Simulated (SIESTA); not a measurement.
# CsSnI3: 7 runs along one coordinate

System: CsSnI3 (Pm-3m, 5 atoms in the cell).
Method: Kohn-Sham DFT of a periodic cell, PBEsol, PseudoDojo 0.4 standard, converted to PSML, no spin polarisation (SIESTA 5.4.2).

The 7 runs differ only in the geometry, by an even scaling of the cell at fixed fractional positions. The structure derives from an entry of the Crystallography Open Database.

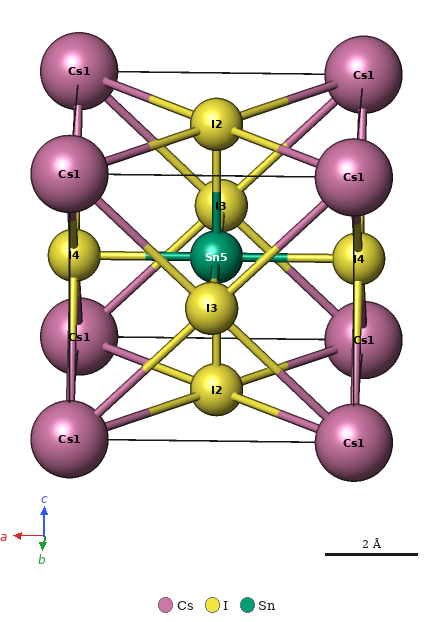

Figure 1. The structure of run 4 (ball-and-stick view of the cell of the calculation, seen at an oblique angle; atoms are numbered from 1 in the order of the input). An atom can appear more than once, as a periodic image.

## Input of run 4
```
SystemName                      CsSnI3
SystemLabel                     CsSnI3
NumberOfSpecies                 3
NumberOfAtoms                   5
%block ChemicalSpeciesLabel
  1  55 Cs
  2  53 I
  3  50 Sn
%endblock ChemicalSpeciesLabel

LatticeConstant                 1.0 Ang
%block LatticeVectors
     6.2057000000     0.0000000000     0.0000000000
     0.0000000000     6.2057000000     0.0000000000
     0.0000000000     0.0000000000     6.2057000000
%endblock LatticeVectors
AtomicCoordinatesFormat         Fractional
%block AtomicCoordinatesAndAtomicSpecies
     0.0000000000     0.0000000000     0.0000000000  1  Cs
     0.5000000000     0.5000000000     0.0000000000  2  I
     0.5000000000     0.0000000000     0.5000000000  2  I
     0.0000000000     0.5000000000     0.5000000000  2  I
     0.5000000000     0.5000000000     0.5000000000  3  Sn
%endblock AtomicCoordinatesAndAtomicSpecies

%block kgrid.MonkhorstPack
    5   0   0  0.0
    0   5   0  0.0
    0   0   5  0.0
%endblock kgrid.MonkhorstPack
XC.Functional                   GGA
XC.Authors                      PBEsol
PAO.BasisSize                   DZP
PAO.EnergyShift                 0.003 Ry
Mesh.Cutoff                     500 Ry
OccupationFunction              FD
ElectronicTemperature           0.05 eV
MaxSCFIterations                120
SCF.MustConverge                false
SCF.Mixer.Method                Pulay
SCF.Mixer.Weight                0.25
SCF.Mixer.History               8
SCF.DM.Tolerance                5.0e-05
SCF.H.Tolerance                 1.0e-03 eV
WriteForces                     true
Charge.Mulliken                 end
%block PAO.Basis
  Cs 5
  n=5 0 2
    4.696 0.000
  n=6 0 2
    9.500 0.000
  n=5 1 2
    5.738 0.000
  n=6 1 1
    9.500
  n=5 2 1
    7.000
  Sn 4
  n=5 0 2
    6.406 0.000
  n=5 1 2
    8.599 0.000
  n=4 2 2
    3.767 0.000
  n=5 2 1
    8.599
%endblock PAO.Basis
```

Command:
```bash
siesta CsSnI3.fdf > CsSnI3.out 2>&1
```

Lattice vectors (Å) and fractional positions of run 4:
```
   6.205700    0.000000    0.000000
   0.000000    6.205700    0.000000
   0.000000    0.000000    6.205700
Cs  0.000000  0.000000  0.000000
I   0.500000  0.500000  0.000000
I   0.500000  0.000000  0.500000
I   0.000000  0.500000  0.500000
Sn  0.500000  0.500000  0.500000
```

Run 5 differs from it as follows:
```diff
-     6.2057000000     0.0000000000     0.0000000000
-     0.0000000000     6.2057000000     0.0000000000
-     0.0000000000     0.0000000000     6.2057000000
+     6.2467985487     0.0000000000     0.0000000000
+     0.0000000000     6.2467985487     0.0000000000
+     0.0000000000     0.0000000000     6.2467985487
```

## Results, with one run withheld

```tsv
run	volume per atom (Å³)	free energy per atom, from the lowest run given (meV)	pressure (GPa)	gap on the mesh (eV)
1	44.929	2.37	0.63	1.70
2	45.885	0.00	0.19	1.71
3	46.841	0.04	−0.19	1.73
4	47.797	2.27	−0.54	1.75
5	48.753	?	?	?
6	49.709	12.39	−1.12	1.78
7	50.665	19.84	−1.37	1.80
```

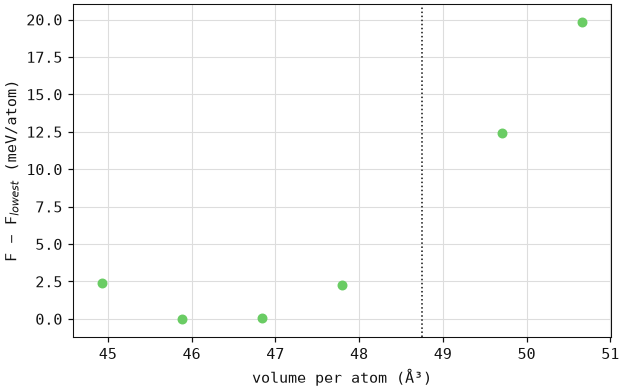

Figure 2. Free energy per atom of the runs given; the dotted line marks run 5.

What should run 5 give?

A cubic polynomial in V^(−2/3) (the Birch–Murnaghan form), fitted to the 6 runs given, misses them by at most 0.01 meV per atom. With x = V^(−2/3) − 0.07617 Å⁻², it reads F = 1.5615 − 2719.8 x + 1.0032e+06 x² + 3.4679e+06 x³ (meV per atom). At run 5 it gives 6.46 meV per atom, and the run itself gives 6.47. The slope of the fit gives a pressure −dF/dV of −0.85 GPa there, and the run prints −0.85 GPa. The fit has its minimum at 46.335 Å³ per atom, where V d²F/dV² gives 18.8 GPa: the bulk modulus at this level, since symmetry fixes the shape and the positions. The gap on the mesh goes, without turning, from 1.70 eV in run 1 to 1.80 eV in run 7; run 5 has 1.76 eV. These are gaps of this functional on this mesh, which can miss the band edges; they aren't the measured gap.

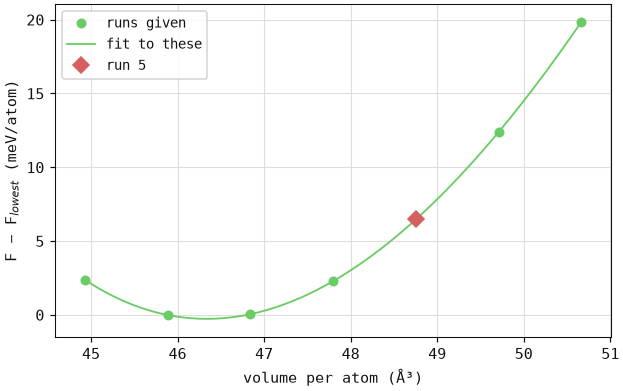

Figure 3. The fit and the withheld run.

## Some lines of the output (run 5)
```
[...]
outcell: Cell volume (Ang**3)        :    243.7656
stepf: Fermi-Dirac step function
siesta: Etot    =     -3836.088004
siesta: FreeEng =     -3836.088004
        iscf     Eharris(eV)        E_KS(eV)     FreeEng(eV)     dDmax    Ef(eV) dHmax(eV)
siesta: E_KS(eV) =            -3836.4716
siesta: E_KS - E_eggbox =     -3836.4716
siesta: Etot    =     -3836.471579
siesta: FreeEng =     -3836.471579
siesta:         Fermi =      -4.345942
siesta: Cell volume =        243.765647 Ang**3
    Orbital volume contribution        =           5.822463 eV
```

Notes: Points of doubt noted for this run: mulliken charges of long orbitals. With a small basis of atomic orbitals these values can differ much from converged plane-wave results.

Cost: 7 timed runs behind this (PBEsol single point; inputs of 5 atoms) needed 55 to 61 s of wall time each (median 58 s), on one thread of Arm Neoverse V1. The hosts were shared with other jobs.
